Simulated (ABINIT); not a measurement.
# HgS (Cinnabar): making up for missing bands

Wanted: gap and time of HgS (Cinnabar) with truncated and completed band sums.

Program: ABINIT 10.8.3. Level of theory: PBE and many-body steps on it, plane waves. Results are calculated unless marked as measured.

### Step 1. Set-up

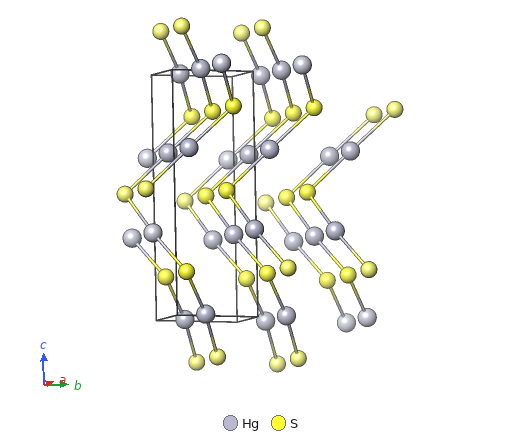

The cell as given, slightly off an axis (mercury light grey, sulfur yellow). 2×2×1 cells are drawn. Some periodic images of atoms are drawn too.

As a file:

```cif
data_structure
_symmetry_space_group_name_H-M 'P 1'
_symmetry_Int_Tables_number 1
_cell_length_a 4.1450
_cell_length_b 4.1450
_cell_length_c 9.4960
_cell_angle_alpha 90.000
_cell_angle_beta 90.000
_cell_angle_gamma 120.000
_cell_volume 141.29
loop_
_atom_site_label
_atom_site_type_symbol
_atom_site_fract_x
_atom_site_fract_y
_atom_site_fract_z
_atom_site_occupancy
Hg1 Hg 0.71980 0.00000 0.66667 1
Hg2 Hg 0.00000 0.71980 0.33333 1
Hg3 Hg 0.28020 0.28020 0.00000 1
S4 S 0.48890 0.00000 0.16667 1
S5 S 0.00000 0.48890 0.83333 1
S6 S 0.51110 0.51110 0.50000 1
```

The cell and positions come from the Crystallography Open Database and are kept as given unless a step says otherwise. Spin-orbit coupling is left out unless a step names it.

### Step 2. Empty states on the mesh, 3×3×2 mesh, 348 bands

This step: ABINIT 10.8.3; DFT, PBE, plane waves, norm-conserving pseudopotentials.

The sums over transitions need many empty states on a uniform mesh; this step solves for them.

File run.abi:

```
acell 3*1.0 Angstrom
rprim 
  4.145000000008 -0.000000000002 0.000000000000
  -2.072500000002 3.589675298694 0.000000000000
  0.000000000000 0.000000000000 9.496000000000
ntypat 2
znucl 80 16
natom 6
typat 1 1 1 2 2 2
xred 
  0.719800000000 0.000000000000 0.666666666667
  0.000000000000 0.719800000000 0.333333333333
  0.280200000000 0.280200000000 0.000000000000
  0.488900000000 0.000000000000 0.166666666667
  0.000000000000 0.488900000000 0.833333333333
  0.511100000000 0.511100000000 0.500000000000
pp_dirpath "pseudos"
pseudos "Hg.upf, S.upf"
ecut 29
ngkpt 3 3 2
nshiftk 1
shiftk 0 0 0
kptopt 1
chksymbreak 0
irdden 1
istwfk *1
nband 348
prtvol 0
optdriver 6
gwr_task "HDIAGO"
paral_kgb 0
occopt 1
indata_prefix "in"
outdata_prefix "out"
tmpdata_prefix "tmp"
```

Run with:

```
$ OMP_NUM_THREADS=1 mpirun -n 16 abinit run.abi > log
```

What it wrote:

```text
.Version 10.8.3 of ABINIT. v10.8.2 released Aug 2026.

 Symmetries : space group P3_2 2 1 (#154); Bravais hP (primitive hexag.)
[... echo of the input left out ...]
== DATASET  1 ==================================================================
-   mpi_nproc: 16, omp_nthreads: 1 (-1 if OMP is not activated)

--- !DatasetInfo
iteration_state: {dtset: 1, }
dimensions: {natom: 6, nkpt: 6, mband: 348, nsppol: 1, nspinor: 1, nspden: 1, mpw: 7195, }
cutoff_energies: {ecut:  29.0, pawecutdg:  -1.0, }
[...]
Direct band gap semiconductor
 Fundamental gap:     1.441 (eV)
   VBM:     5.528 (eV) at k: [ 0.0000E+00,  0.0000E+00,  0.0000E+00]
   CBM:     6.969 (eV) at k: [ 0.0000E+00,  0.0000E+00,  0.0000E+00]
 Direct gap:         1.441 (eV) at k: [ 0.0000E+00,  0.0000E+00,  0.0000E+00]

== END DATASET(S) ==============================================================
================================================================================

 -outvars: echo values of variables after computation  --------
           etotal      0.0000000000E+00
            nband         348
             nkpt           6
          spgroup         154
 [... the other variables as echoed above ...]

 Calculation completed.
```

Run time: 2.4 min. Hardware: 16 MPI ranks of Arm Neoverse V1, shared host; peak memory 31 GiB.

Numbers from this step:

| Property | Result |
| --- | --- |
| gap | 1.441 eV |
| k of the valence top | 0, 0, 0 |
| k of the conduction bottom | 0, 0, 0 |
| least direct gap | 1.441 eV |
| k points computed | 6 |
| lowest point of the top converged band, above the valence top | 86.8611 eV |

On this mesh the gap is 1.441 eV.

The density comes from a self-consistent run that is not shown.

### Step 3. Screening, 3×3×2 mesh, 340 bands, screening to 152.4 eV

The RPA dielectric matrix is built and inverted for each q.

This step: RPA screening on PBE, plane waves, norm-conserving pseudopotentials.

run.abi: that of step 2 with these lines changed.

```diff
@@ -24,10 +24,11 @@
 chksymbreak 0
-irdden 1
 istwfk *1
-nband 348
-prtvol 0
-optdriver 6
-gwr_task "HDIAGO"
-paral_kgb 0
 occopt 1
+irdwfk 1
+optdriver 3
+nband 340
+ecuteps 5.6
+inclvkb 2
+awtr 1
+symchi 1
 indata_prefix "in"
```

What it wrote:

```text
.Version 10.8.3 of ABINIT. v10.8.2 released Aug 2026.

 Symmetries : space group P3_2 2 1 (#154); Bravais hP (primitive hexag.)
[... echo of the input left out ...]
== DATASET  1 ==================================================================
-   mpi_nproc: 16, omp_nthreads: 1 (-1 if OMP is not activated)

--- !DatasetInfo
iteration_state: {dtset: 1, }
dimensions: {natom: 6, nkpt: 6, mband: 340, nsppol: 1, nspinor: 1, nspden: 1, mpw: 7195, }
cutoff_energies: {ecut:  29.0, pawecutdg:  -1.0, }
electrons: {nelect:   7.80000000E+01, charge:   0.00000000E+00, occopt:   1.00000000E+00, tsmear:   1.00000000E-02, }

 SCREENING: Calculation of the susceptibility and dielectric matrices

 Based on a program developped by R.W. Godby, V. Olevano, G. Onida, and L. Reining.
 Incorporated in ABINIT by V. Olevano, G.-M. Rignanese, and M. Torrent.
.Using double precision arithmetic ; gwpc =  8

[... cell and pseudopotentials left out ...]
--------------------------------------------------------------------------------

 ==== K-mesh for the wavefunctions ====
 Number of points in the irreducible wedge :     6
[... list of points left out ...]
 Together with  6 symmetry operations and time-reversal symmetry
 yields    18 points in the full Brillouin Zone.

 ==== Q-mesh for the screening function ====
 Number of points in the irreducible wedge :     6
[... list of points left out ...]
 Together with  6 symmetry operations and time-reversal symmetry
 yields    18 points in the full Brillouin Zone.

 setmesh: FFT mesh size selected  =    25x   25x   72
          total number of points  =        45000

 vcoul_init : cutoff-mode = AUXILIARY_FUNCTION
 q-points for optical limit:   1
     1)      0.000010    0.000020    0.000030

- screening: taking advantage of time-reversal symmetry
- Maximum band index for partially occupied states nbvw = 39
- Remaining bands to be divided among processors   nbcw = 301
- Number of bands treated by each node ~18

 Number of electrons calculated from density =   78.0000; Expected =   78.0000
 average of density, n =  0.081805
 r_s =    1.4290
 omega_plasma =   27.5895 [eV]

 calculating chi0 at frequencies [eV] :
  1    0.000000E+00    0.000000E+00
  2    0.000000E+00    2.758954E+01

--------------------------------------------------------------------------------
  q-point number  1        q = ( 0.000000, 0.000000, 0.000000) [r.l.u.]
--------------------------------------------------------------------------------
[... chi0 elements left out ...]
 For q-point:  0.000010 0.000020 0.000030
  dielectric constant =   8.5232
  dielectric constant without local fields =   9.9100

  Average fulfillment of the sum rule on Im[epsilon] for q-point    1 :     82.84  [%]
[... wings left out ...]
  q-point number  2        q = ( 0.333333, 0.000000, 0.000000) [r.l.u.]
--------------------------------------------------------------------------------
[... chi0 elements left out ...]
  Average fulfillment of the sum rule on Im[epsilon] for q-point    2 :     83.88  [%]

 [... 4 further q-points ...]
```

Wall time 2.8 min (16 MPI ranks); peak memory 6.9 GiB; 44 min of CPU time.

This step gave:

```yaml
eps_infinity_with_local_fields_on_this_mesh_along_the_program_s_q_direction: 8.523
the_same_without_local_fields: 9.91
plasma_frequency: 27.59 eV
plane_waves_in_the_screening_matrix: 589
```

Local fields lower ε∞ by 14 %. On a Γ-centred mesh this coarse the value itself is usually too large, while a short band sum pulls it down.

### Step 4. 340 bands

The self-energy is evaluated for the states that the input lists, and the levels follow from it, in one-shot runs by the linearised quasiparticle equation.

This step: G0W0 on PBE, plane waves, norm-conserving pseudopotentials.

run.abi: that of step 3 with these lines changed.

```diff
@@ -27,8 +27,15 @@
 irdwfk 1
-optdriver 3
+optdriver 4
 nband 340
+gwcalctyp 0
+ecutsigx 29
+symsigma 1
+nkptgw 1
+kptgw 
+  0.0000000000 0.0000000000 0.0000000000
+bdgw 
+  38 42
 ecuteps 5.6
-inclvkb 2
-awtr 1
-symchi 1
+irdscr 1
+ppmodel 1
 indata_prefix "in"
```

What it wrote:

```text
.Version 10.8.3 of ABINIT. v10.8.2 released Aug 2026.

 Symmetries : space group P3_2 2 1 (#154); Bravais hP (primitive hexag.)
[... echo of the input left out ...]
== DATASET  1 ==================================================================
-   mpi_nproc: 16, omp_nthreads: 1 (-1 if OMP is not activated)

--- !DatasetInfo
iteration_state: {dtset: 1, }
dimensions: {natom: 6, nkpt: 6, mband: 340, nsppol: 1, nspinor: 1, nspden: 1, mpw: 7195, }
cutoff_energies: {ecut:  29.0, pawecutdg:  -1.0, }
electrons: {nelect:   7.80000000E+01, charge:   0.00000000E+00, occopt:   1.00000000E+00, tsmear:   1.00000000E-02, }

 SIGMA: Calculation of the GW corrections

 Based on a program developped by R.W. Godby, V. Olevano, G. Onida, and L. Reining.
 Incorporated in ABINIT by V. Olevano, G.-M. Rignanese, and M. Torrent.
.Using double precision arithmetic ; gwpc =  8

[... cell and pseudopotentials left out ...]
--------------------------------------------------------------------------------

 ==== K-mesh for the wavefunctions ====
 Number of points in the irreducible wedge :     6
[... list of points left out ...]
 Together with  6 symmetry operations and time-reversal symmetry
 yields    18 points in the full Brillouin Zone.

 ==== Q-mesh for screening function ====
 Number of points in the irreducible wedge :     6
[... list of points left out ...]
 Together with  6 symmetry operations and time-reversal symmetry
 yields    18 points in the full Brillouin Zone.

 vcoul_init : cutoff-mode = AUXILIARY_FUNCTION
 q-points for optical limit:   1
     1)      0.000010    0.000020    0.000030
 setmesh: FFT mesh size selected  =    36x   36x   90
          total number of points  =       116640

 Number of electrons calculated from density =   78.0000; Expected =   78.0000
 average of density, n =  0.081805
 r_s =    1.4290
 omega_plasma =   27.5895 [eV]

 === KS Band Gaps ===
  >>>> For spin  1
   Minimum direct gap =   1.4408 [eV], located at k-point      :   0.0000  0.0000  0.0000
   Fundamental gap    =   1.4408 [eV], Top of valence bands at :   0.0000  0.0000  0.0000
                                       Bottom of conduction at :   0.0000  0.0000  0.0000
 SIGMA fundamental parameters:
 PLASMON POLE MODEL  1
 number of plane-waves for SigmaX                 7195
 number of plane-waves for SigmaC and W            589
 number of plane-waves for wavefunctions          7195
 number of bands                                   340
 number of independent spin polarizations            1
 number of spinorial components                      1
 number of k-points in IBZ                           6
 number of q-points in IBZ                           6
 number of symmetry operations                       6
 number of k-points in BZ                           18
 number of q-points in BZ                           18
 number of frequencies for dSigma/dE                 9
 frequency step for dSigma/dE [eV]                0.25
 number of omega for Sigma on real axis              0
 max omega for Sigma on real axis  [eV]           0.00
 zcut for avoiding poles [eV]                     0.10

 EPSILON^-1 parameters (SCR file):
 dimension of the eps^-1 matrix on file            589
 dimension of the eps^-1 matrix used               589
 number of plane-waves for wavefunctions          7195
 number of bands                                   340
 number of q-points in IBZ                           6
 number of frequencies                               2
 number of real frequencies                          1
 number of imag frequencies                          1

 matrix elements of self-energy operator (all in [eV])

 Perturbative Calculation

--- !SelfEnergy_ee
iteration_state: {dtset: 1, }
kpoint     : [   0.000,    0.000,    0.000, ]
spin       : 1
KS_gap     :    1.441
QP_gap     :    2.306
Delta_QP_KS:    0.866
data: !SigmaeeData |
     Band     E0 <VxcDFT>   SigX SigC(E0)      Z dSigC/dE  Sig(E)    E-E0       E
       38   5.528 -14.925 -17.528   2.029   0.788  -0.269 -15.377  -0.451   5.077
       39   5.528 -14.925 -17.528   2.029   0.788  -0.269 -15.377  -0.451   5.077
       40   6.969 -14.971 -11.802  -2.655   0.805  -0.243 -14.557   0.414   7.383
       41   8.914 -11.785  -7.668  -3.708   0.817  -0.223 -11.451   0.335   9.248
       42   8.914 -11.785  -7.668  -3.708   0.817  -0.223 -11.451   0.335   9.248

== END DATASET(S) ==============================================================
================================================================================

 -outvars: echo values of variables after computation  --------
           etotal      0.0000000000E+00
            nband         340
             nkpt           6
          spgroup         154
 [... the other variables as echoed above ...]

 Calculation completed.
```

Wall time 15 s (16 MPI ranks); peak memory 5 GiB.

Numbers from this step:

| Quantity | Value |
| --- | --- |
| G0W0 gap on the points computed | 2.306 eV |
| starting gap on the mesh | 1.441 eV |
| k of the valence top | 0, 0, 0 |
| k of the conduction bottom | 0, 0, 0 |
| Z at the valence top | 0.788 |
| Z at the conduction bottom | 0.805 |
| least direct G0W0 gap on the computed points | 2.306 eV |

The gap on the mesh goes from 1.44 eV to 2.31 eV, a correction of +0.87 eV.

### Step 5. Screening, 3×3×2 mesh, 65 bands, screening to 152.4 eV

This step: RPA screening on PBE, plane waves, norm-conserving pseudopotentials.

run.abi: that of step 4 with these lines changed.

```diff
@@ -27,15 +27,8 @@
 irdwfk 1
-optdriver 4
-nband 340
-gwcalctyp 0
-ecutsigx 29
-symsigma 1
-nkptgw 1
-kptgw 
-  0.0000000000 0.0000000000 0.0000000000
-bdgw 
-  38 42
+optdriver 3
+nband 65
 ecuteps 5.6
-irdscr 1
-ppmodel 1
+inclvkb 2
+awtr 1
+symchi 1
 indata_prefix "in"
```

What it wrote:

```text
.Version 10.8.3 of ABINIT. v10.8.2 released Aug 2026.

 Symmetries : space group P3_2 2 1 (#154); Bravais hP (primitive hexag.)
[... echo of the input left out ...]
== DATASET  1 ==================================================================
-   mpi_nproc: 16, omp_nthreads: 1 (-1 if OMP is not activated)

--- !DatasetInfo
iteration_state: {dtset: 1, }
dimensions: {natom: 6, nkpt: 6, mband: 65, nsppol: 1, nspinor: 1, nspden: 1, mpw: 7195, }
cutoff_energies: {ecut:  29.0, pawecutdg:  -1.0, }
electrons: {nelect:   7.80000000E+01, charge:   0.00000000E+00, occopt:   1.00000000E+00, tsmear:   1.00000000E-02, }

 SCREENING: Calculation of the susceptibility and dielectric matrices

 Based on a program developped by R.W. Godby, V. Olevano, G. Onida, and L. Reining.
 Incorporated in ABINIT by V. Olevano, G.-M. Rignanese, and M. Torrent.
.Using double precision arithmetic ; gwpc =  8

[... cell and pseudopotentials left out ...]
--------------------------------------------------------------------------------

 ==== K-mesh for the wavefunctions ====
 Number of points in the irreducible wedge :     6
[... list of points left out ...]
 Together with  6 symmetry operations and time-reversal symmetry
 yields    18 points in the full Brillouin Zone.

 ==== Q-mesh for the screening function ====
 Number of points in the irreducible wedge :     6
[... list of points left out ...]
 Together with  6 symmetry operations and time-reversal symmetry
 yields    18 points in the full Brillouin Zone.

 setmesh: FFT mesh size selected  =    25x   25x   72
          total number of points  =        45000

 vcoul_init : cutoff-mode = AUXILIARY_FUNCTION
 q-points for optical limit:   1
     1)      0.000010    0.000020    0.000030

- screening: taking advantage of time-reversal symmetry
- Maximum band index for partially occupied states nbvw = 39
- Remaining bands to be divided among processors   nbcw = 26
- Number of bands treated by each node ~1

 Number of electrons calculated from density =   78.0000; Expected =   78.0000
 average of density, n =  0.081805
 r_s =    1.4290
 omega_plasma =   27.5895 [eV]

 calculating chi0 at frequencies [eV] :
  1    0.000000E+00    0.000000E+00
  2    0.000000E+00    2.758954E+01

--------------------------------------------------------------------------------
  q-point number  1        q = ( 0.000000, 0.000000, 0.000000) [r.l.u.]
--------------------------------------------------------------------------------
[... chi0 elements left out ...]
 For q-point:  0.000010 0.000020 0.000030
  dielectric constant =   8.3176
  dielectric constant without local fields =   9.6129

  Average fulfillment of the sum rule on Im[epsilon] for q-point    1 :     25.25  [%]
[... wings left out ...]
  q-point number  2        q = ( 0.333333, 0.000000, 0.000000) [r.l.u.]
--------------------------------------------------------------------------------
[... chi0 elements left out ...]
  Average fulfillment of the sum rule on Im[epsilon] for q-point    2 :     25.82  [%]

 [... 4 further q-points ...]
```

Wall time 21 s (16 MPI ranks); peak memory 4.8 GiB.

This step gave:

```yaml
eps_infinity_with_local_fields_on_this_mesh_along_the_program_s_q_direction: 8.318
the_same_without_local_fields: 9.613
plasma_frequency: 27.59 eV
plane_waves_in_the_screening_matrix: 589
```

(Part 1 of 2 ends here.)

[Paths, hosts, dates, memory and timing lines, banners, echoed tables and standing remarks are left out of the program output.]

[Logs are printed without paths, hosts, clocks, repeated set-up lines and the standing remarks that a program may print on its own settings, such as how far it seeks lower states.]

[Runs of the session that timed out or met a known fault of the program may be left out.]

[Hosts, paths, dates, database ids (printed as entryN), source tags and the programs' standing remarks are cut or masked in the printed files.]

[G0W0 gaps are taken among the corrected bands and points alone; a level outside them can change the order at an edge.]

[Where the unnamed code stands beside ABINIT at settings called matched, ABINIT's density can come from a denser mesh and the files from another edition; pairs whose starting gaps differed by over 0.03 eV were left out, so agreement reads better than it is.]
